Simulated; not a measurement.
# Neighbours in Hg₂Br₂, shell by shell

Kuzminite (Hg₂Br₂), tetragonal, space group I4/mmm (No. 139); a = 4.614 Å and c = 11.125 Å. Cell and atoms were relaxed with PBEsol.

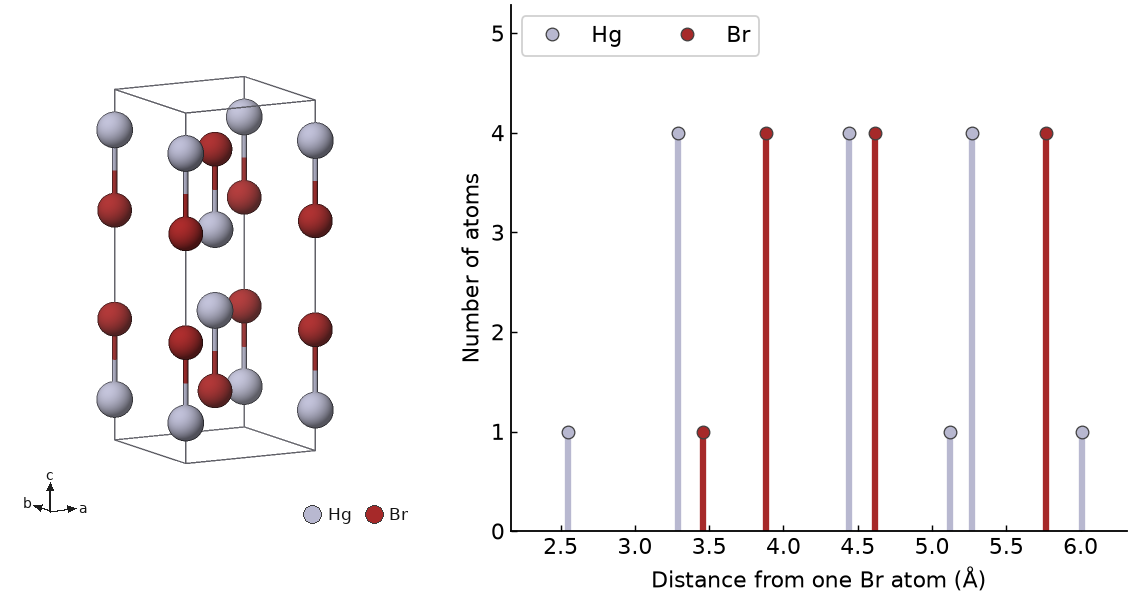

Counting outward from one Br, the atoms come in shells: 1 Hg at 2.55 Å, 4 Hg at 3.29 Å, 1 Br at 3.46 Å and 4 Br at 3.88 Å. A pair distribution function has its peaks at these distances, each broadened by the atoms' motion. The nearest other Br atoms lie 3.46 Å away, 1.36 times as far as the first shell.

| distance (Å) | element | atoms |
| --- | --- | --- |
| 2.550 | Hg | 1 |
| 3.293 | Hg | 4 |
| 3.457 | Br | 1 |
| 3.883 | Br | 4 |
| 4.441 | Hg | 4 |
| 4.614 | Br | 4 |
| 5.118 | Hg | 1 |
| 5.272 | Hg | 4 |
| 5.766 | Br | 4 |
| 6.006 | Hg | 1 |

Run time: 4.4 min on 4 threads of Arm Neoverse N1, shared host (cell relaxation, PBEsol, spin-orbit, HgBr, 4 atoms, k-mesh 8×8×8, cutoff 420 eV).
